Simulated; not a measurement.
# V₂O₃: crystal structure

V₂O₃ in the cubic space group Ia3̄, with a = 9.286 Å. Cell and atoms were relaxed with PBEsol.

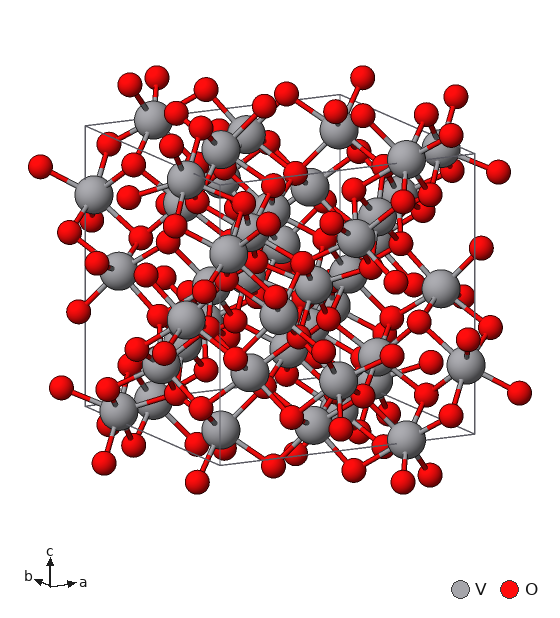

Thin lines mark the conventional cell. Atoms beyond the cell are drawn where they complete the neighbours of those inside.

Of the 32 V atoms in the cell, 24 have six O neighbours, 1.95–2.05 Å away. The other 8 have six O neighbours, 2.00 Å away, at the corners of a distorted octahedron. Each O is bound to four V. The bonds link all atoms into one three-dimensional net.

With 16 formula units in a cell of 800.8 Å³ the density is 4.97 g/cm³. The run says nothing on whether this crystal structure is the stable one.

The run (cell relaxation, PBEsol, spin-polarised, V2O3, 40 atoms, k-mesh 6×6×6, cutoff 420 eV) took 7.6 min on 4 threads of Intel Xeon 6975P-C (Granite Rapids), shared host.
